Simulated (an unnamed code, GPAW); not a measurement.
## Energy-loss spectra of Ga2SO (model structure) at finite momentum

What would EELS show for Ga2SO (model structure) at finite q? The structure is a model built here, which may or may not match a known phase. The cell is first relaxed with the unnamed code.

Calculated with GPAW 26.7.0; DFT, RPBE, plane-wave PAW (GPAW data sets), scalar-relativistic, RPA, finite momentum transfer.

### Step 1. Starting point

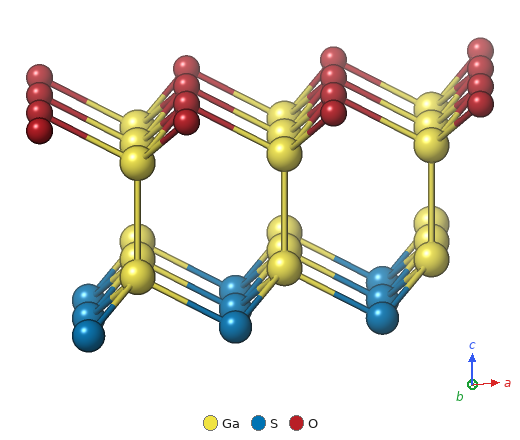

The starting structure, seen nearly edge on (gallium yellow, sulfur blue, oxygen red). 3×3×1 cells are drawn. Bonds to atoms that aren't drawn are left out. Some periodic images of atoms are drawn too.

The cell holds 4 atoms: 2 Ga, 1 S and 1 O. Its edges and angles: a = 3.325 Å, b = 3.325 Å, c = 32.229 Å, α = 90.0°, β = 90.0°, γ = 60.0°. The S of the upper face replaced by O in a single layer of GaS. Vacuum lies along c. The height across the vacuum is the one that the program set for its solve, not the one typed.

Coordinates:

```cif
data_structure
_symmetry_space_group_name_H-M 'P 1'
_symmetry_Int_Tables_number 1
_cell_length_a 3.3250
_cell_length_b 3.3250
_cell_length_c 32.2286
_cell_angle_alpha 90.000
_cell_angle_beta 90.000
_cell_angle_gamma 60.000
_cell_volume 308.58
loop_
_atom_site_label
_atom_site_type_symbol
_atom_site_fract_x
_atom_site_fract_y
_atom_site_fract_z
_atom_site_occupancy
Ga1 Ga 0.66667 0.66667 0.35396 1
Ga2 Ga 0.66667 0.66667 0.28421 1
S3 S 0.33333 0.33333 0.25371 1
O4 O 0.00000 0.00000 0.38447 1
```

### Step 2. Relaxation

The structure was built or cut out here, so it is relaxed before any spectrum is computed.

This step: DFT, RPBE, plane-wave PAW, default files, scalar-relativistic, relaxation (unnamed code).

The input, input.yaml:

```yaml
crystal:
  lattice:
    - [3.325040606, -2.9e-09, 0.0]
    - [1.6625203055, 2.879569632, 0.0]
    - [0.0, 0.0, 20.56739631]
  atoms:
    - { symbol: Ga, position: [0.6666666667, 0.6666666667, 0.55464821] }
    - { symbol: Ga, position: [0.6666666667, 0.6666666667, 0.44535179] }
    - { symbol: S, position: [0.3333333333, 0.3333333333, 0.39754954] }
    - { symbol: O, position: [0.0, 0.0, 0.60245046] }
  periodic: [true, true, false]
kpoints:
  mp_grid: { grid: [8, 8, 1] }
scf:
  occupations: { method: fermi_dirac, width: 0.05 }
hamiltonian:
  xc: rpbe
output:
  forces: true
  stress: true
relax:
  f_tol: 0.02
  max_steps: 50
  cell: {}
```

On the command line:

```
$ dft run input.yaml --threads 1 --pin off --max-ram 4096MiB --backend cpu --events-out ev --progress --plain --runs-dir out
```

Numbers of over 12 decimals in the logs are rounded to 6 here.

Log:

```text
[...]
cell:  # Å, volume = 325.4181 Å³
    - [3.414563, -2.9712760379714324e-9, 0]
    - [1.707282, 2.957098, 0]
    - [0, 0, 32.228557]
  atoms:
    - { symbol: Ga, position: [0.666667, 0.666667, 0.362883] }
    - { symbol: Ga, position: [0.666667, 0.666667, 0.285071] }
    - { symbol: S, position: [0.333333, 0.333333, 0.247917] }
    - { symbol: O, position: [-9.33464453714557e-18, 0, 0.380475] }
[key lines of the parts left out:]
SCF converged after 8 iterations
Free energy (F): -9053.224658 eV
Fermi energy:    -5.330836 eV
P = ½ c Tr σ = 0.0087 N/m
```

The job ended after 48 s (1 thread of Arm Neoverse V2, shared host; peak memory 0.46 GiB).

With the open boundary the program solves in a cell lengthened to 32.2 Å along the normal; volumes below are of that cell.

The steps of the relaxation:

| step | energy less that of the first step (eV) | largest force component (eV/Å) | volume (Å³) |
| --- | --- | --- | --- |
| 1 | 0.0000 | 5.2702 | 308.58 |
| 2 | -1.1539 | 1.2504 | 319.13 |
| 3 | -1.2418 | 0.3040 | 320.54 |
| 4 | -1.2496 | 0.0481 | 323.50 |
| 5 | -1.2498 | 0.0017 | 324.60 |
| 6 | -1.2498 | 0.0023 | 324.88 |
| 7* | -1.2555 | 0.0024 | 324.88 |
| 8 | -1.2554 | 0.0006 | 325.42 |
| 9* | -1.2555 | 0.0006 | 325.42 |

Relaxation steps marked * repeat the geometry before them on a plane-wave basis chosen anew for their cell, so energy and pressure can jump there.

The run keeps the 6 symmetry operations that it works with, so distortions that break them were not tested.

| cell as run | before | after | change |
| --- | --- | --- | --- |
| a (Å) | 3.325 | 3.415 | +2.7 % |
| b (Å) | 3.325 | 3.415 | +2.7 % |

The atoms that moved most (Å, along periodic axes as changes of fractional coordinates times the final cell, across vacuum about the mean position):

| atom | dx | dy | dz | length |
| --- | --- | --- | --- | --- |
| Ga1 | 0.000 | 0.000 | 0.288 | 0.288 |
| S3 | 0.000 | 0.000 | -0.187 | 0.187 |
| O4 | 0.000 | 0.000 | -0.129 | 0.129 |
| Ga2 | 0.000 | 0.000 | 0.028 | 0.028 |

The relaxed structure:

```xyz
4
Lattice="3.4146 0.0000 0.0000 1.7073 2.9571 0.0000 0.0000 0.0000 32.2286" Properties=species:S:1:pos:R:3
Ga    3.4146    1.9714   11.6952
Ga    3.4146    1.9714    9.1874
S     1.7073    0.9857    7.9900
O     0.0000    0.0000   12.2622
```

The relaxation ends with a largest force component of 5.9e-4 eV/Å.

### Step 3. Ground state

First the ground state: is it a metal or has it a gap?

This step: DFT, RPBE, plane-wave PAW (GPAW data sets), scalar-relativistic, ground state (GPAW 26.7.0).

The cell differs from the one that the last finished run ended in (c 32.229 → 20.567 Å).

The input, gs.py:

```python
from ase import Atoms
from ase.dft.bandgap import bandgap
from gpaw import GPAW, PW, FermiDirac

atoms = Atoms(['Ga', 'Ga', 'S', 'O'],
              cell=[[3.414563072122, -0.000000002972, 0.000000000000],
                    [1.707281538635, 2.957098361795, 0.000000000000],
                    [0.000000000000, 0.000000000000, 20.567396310000]],
              scaled_positions=[[0.666666666667, 0.666666666667, 0.576290525600],
                                [0.666666666667, 0.666666666667, 0.454360943700],
                                [0.333333333333, 0.333333333333, 0.396142378800],
                                [1.000000000000, 1.000000000000, 0.603857621200]],
              pbc=[True, True, False])
atoms.calc = GPAW(mode=PW(450), xc='RPBE', kpts={'size': (8, 8, 1), 'gamma': True},
                  occupations=FermiDirac(0.05), maxiter=150, txt='gs.txt')
print('energy (eV)', atoms.get_potential_energy())
print('Fermi level (eV)', atoms.calc.get_fermi_level())
print('valence electrons', atoms.calc.get_number_of_electrons())
print('gap (eV)', bandgap(atoms.calc, output=None)[0])
print('direct gap (eV)', bandgap(atoms.calc, direct=True, output=None)[0])
atoms.calc.write('gs.gpw')
```

On the command line:

```
$ OMP_NUM_THREADS=1 python gs.py
```

Log:

```text
__  _  _
 | _ |_)|_||  |
 |__||  | ||/\| - 26.7.0

Versions:
  Python: 3.12.14
  ASE:    3.29.0
  Numpy:  2.5.5
  Scipy:  1.18.1
  Libxc:  7.0.0

Input parameters:
  mode=PW(ecut=450.000000),
  kpts=MonkhorstPack(size=(8, 8, 1), gamma=True),
  maxiter=150,
  occupations=Occupations(name='fermi-dirac', width=0.05, fixmagmom=False),
  xc=XC(name='RPBE')

Diagonalizing LCAO Hamiltonian
Converting LCAO to pw mode

[...]
|          2 |        -8.702 |     2.000 |
[...]
|         13 |         3.762 |     0.000 |
|         14 |         4.173 |     0.000 |

Gap: 1.518 eV
Transition (v -> c):
  (s=0, k=0, n=8, [0.00, 0.00, 0.00]) -> (s=0, k=0, n=9, [0.00, 0.00, 0.00])
No difference between direct/indirect transitions
vacuum-level: 3.454  # V

--- standard output ---
energy (eV) -16.620607
Fermi level (eV) -1.910474
valence electrons 18.0
gap (eV) 1.518131
direct gap (eV) 1.518131
[key lines of the parts left out:]
Converged in 11 steps
Free energy:     -16.620607
dipole moment: (-12.337619, -7.123128, 0.021709)  # |e|*Ang
```

Numbers from this step:

| Item | Value |
| --- | --- |
| energy | -16.62 eV |
| Fermi energy | -1.910 eV |
| gap on the k-mesh | 1.518 eV |
| direct gap on the mesh | 1.518 eV |
| electrons | 18 |

There is a gap, 1.52 eV on this mesh (points off the mesh can give less).

### Step 4. Bands for the response

The response needs many more empty bands than the density does.

This step: DFT, RPBE, plane-wave PAW (GPAW data sets), scalar-relativistic, bands at fixed density (GPAW 26.7.0).

The input, nscf.py:

```python
from ase.dft.bandgap import bandgap
from gpaw import GPAW, FermiDirac

calc = GPAW('gs.gpw').fixed_density(kpts={'size': (24, 24, 1), 'gamma': True}, nbands=55, convergence={'bands': 49},
                                    occupations=FermiDirac(0.001), txt='nscf.txt')
print('gap (eV)', bandgap(calc, output=None)[0])
print('direct gap (eV)', bandgap(calc, direct=True, output=None)[0])
print('top band over the Fermi level (eV)', min(calc.get_eigenvalues(kpt=k)[48] for k in range(len(calc.get_ibz_k_points()))) - calc.get_fermi_level())
calc.write('full.gpw', mode='all')
```

On the command line:

```
$ OMP_NUM_THREADS=1 python nscf.py
```

Log:

```text
Diagonalizing LCAO Hamiltonian
Converting LCAO to pw mode
convergence criteria:
- Maximum integral of absolute [eigenst]ate change: 4e-08 eV^2 / valence electron
maximum number of iterations: 150

SCF iterations
|iter     |      energy | eigst |  dens |
|iter:   1||             | +3.64 |       |
|iter:   2||             | +2.25 |       |
|iter:   3||             | +1.25 |       |
[...]
|iter:  15||             | -6.81 |       |
|iter:  16||             | -7.17 |       |
|iter:  17||             | -7.51c|       |
SCF steps: 17
  __  _  _
 | _ |_)|_||  |
 |__||  | ||/\| - 26.7.0

Versions:
  Python: 3.12.14
  ASE:    3.29.0
  Numpy:  2.5.5
  Scipy:  1.18.1
  Libxc:  7.0.0

Input parameters:
  mode=PW(ecut=450.000000),
  convergence={'bands': 49},
  gpts=array([ 18,  18, 105]),
  kpts=MonkhorstPack(size=(24, 24, 1), gamma=True),
  maxiter=150,
  nbands=55,
  occupations=Occupations(name='fermi-dirac', width=0.001, fixmagmom=False),
  parallel={},
  xc=XC(name='RPBE')

--- standard output ---
gap (eV) 1.518131
direct gap (eV) 1.518131
top band over the Fermi level (eV) 19.319212
```

### Step 5. Loss at finite momentum

The inverse dielectric function at finite momentum is what electrons and inelastic X-rays measure.

This step: DFT, RPBE, plane-wave PAW (GPAW data sets), scalar-relativistic, RPA, finite momentum transfer (GPAW 26.7.0).

The input, eels.py:

```python
import numpy as np
from gpaw.response.df import DielectricFunction

df = DielectricFunction('full.gpw', frequencies={'type': 'nonlinear', 'domega0': 0.03, 'omega2': 8},
                        ecut=50,
                        eta=0.05,
                        nbands=49,
                        truncation='2D',
                        txt='df.txt')
for i, q_c in enumerate([[0.0416666667, 0.0416666667, 0.0000000000], [0.0833333333, 0.0833333333, 0.0000000000], [0.2083333333, 0.2083333333, 0.0000000000], [0.3333333333, 0.3333333333, 0.0000000000], [0.5000000000, 0.5000000000, 0.0000000000]]):
    df.get_eels_spectrum(xc='RPA', q_c=np.array(q_c), filename=f'eels_{i}.csv')
```

On the command line:

```
$ OMP_NUM_THREADS=1 python eels.py
```

Log:

```text
Using integrator: PointIntegrator
NonLinearFrequencyDescriptor(from 0.000 to 40.815 eV, 438 points)
Nonperiodic BCs:  [False False  True]
Using integrator: PointIntegrator
NonLinearFrequencyDescriptor(from 0.000 to 40.815 eV, 438 points)
Nonperiodic BCs:  [False False  True]

Calculating chi0 body with:
    Ground state adapter containing:
    Number of spins: 1
    Number of kpoints: 576
    Number of irreducible kpoints: 61
    Number of completely occupied states: 9
    Number of partially occupied states: 9

    Linear response parametrization:
    q_c: [0.0416666667, 0.0416666667, 0.0]
    Number of frequency points: 438
    Planewave cutoff: 50.0
    Number of bands: 49
    Number of planewaves: 143
    Broadening (eta): 0.05

Integrating chi0 body.

Symmetries of q_c:
    Direct symmetries (Uq -> q): 2
    Indirect symmetries (TUq -> q): 0
In total 2 allowed symmetries.

300 groups of equivalent kpoints. 47.916667% reduction.

Integral kind: spectral function
```

Read-outs, printed or worked out from the files:

```
centre of weight of the strongest loss peak in the window : 10.07 eV
```

The loss function −Im 1/ε(q,E) has structure finer than the step of the table below, so its rows give means over 2 eV, whole bins alone (the curve runs from 0 to 19.2 eV). Peaks (eV: height): q = 0.09 Å⁻¹ 8.2: 1.51, 9.1: 1.56, 12.3: 1.20, 13.3: 1.10; q = 0.18 Å⁻¹ 11.3: 0.944, 14.0: 1.17; q = 0.44 Å⁻¹ 16.1: 0.736; q = 0.71 Å⁻¹ 18.3: 0.608.

The momentum lies along (0.87, 0.50, 0.00); shown as far as the bands summed reach, 19 eV; for a sheet the height is as the program scales it. Table of loss function −Im 1/ε(q,E) by energy loss; means over each step:

| energy loss (eV) | q = 0.09 Å⁻¹ | q = 0.18 Å⁻¹ | q = 0.44 Å⁻¹ | q = 0.71 Å⁻¹ | q = 1.06 Å⁻¹ |
| --- | --- | --- | --- | --- | --- |
| 2 | 0.0479 | 0.0220 | 0.00862 | 0.00605 | 0.00395 |
| 4 | 0.202 | 0.104 | 0.0515 | 0.0383 | 0.0294 |
| 6 | 0.435 | 0.181 | 0.0760 | 0.0562 | 0.0409 |
| 8 | 1.14 | 0.473 | 0.172 | 0.112 | 0.0787 |
| 10 | 1.29 | 0.805 | 0.290 | 0.184 | 0.123 |
| 12 | 1.03 | 0.903 | 0.370 | 0.214 | 0.160 |
| 14 | 0.765 | 1.000 | 0.571 | 0.316 | 0.202 |
| 16 | 0.403 | 0.617 | 0.691 | 0.451 | 0.244 |
| 18 | 0.251 | 0.389 | 0.668 | 0.550 | 0.296 |

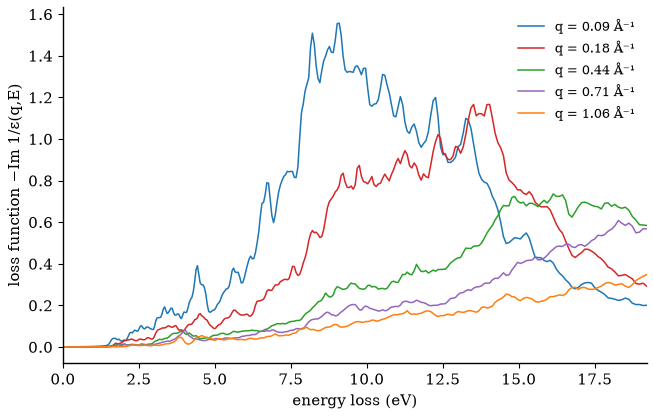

Loss function −Im 1/ε(q,E), plotted against energy loss.

### Step 6. Results

```yaml
centre_of_weight_of_the_strongest_loss_peak_in_the_window: 10.1 eV
```

In words: At q = 0.09 Å⁻¹ the loss function has distinct maxima near 8.2 eV, 9.1 eV, 12.2 eV and 13.3 eV. Heights and fine structure depend on the k-mesh and the broadening typed. The window ends at 19 eV, and stronger loss can lie above it. Excitons are missing, and the RPBE gap shifts the onset of loss.

[Machine, clock and banner lines and Python warnings are left out of the logs.]

[Logs are printed without paths, hosts, clocks, repeated set-up lines and the standing remarks that a program may print on its own settings, such as how far it seeks lower states.]

[Hosts, paths, dates, database ids (printed as entryN), source tags and the programs' standing remarks are cut or masked in the printed files.]
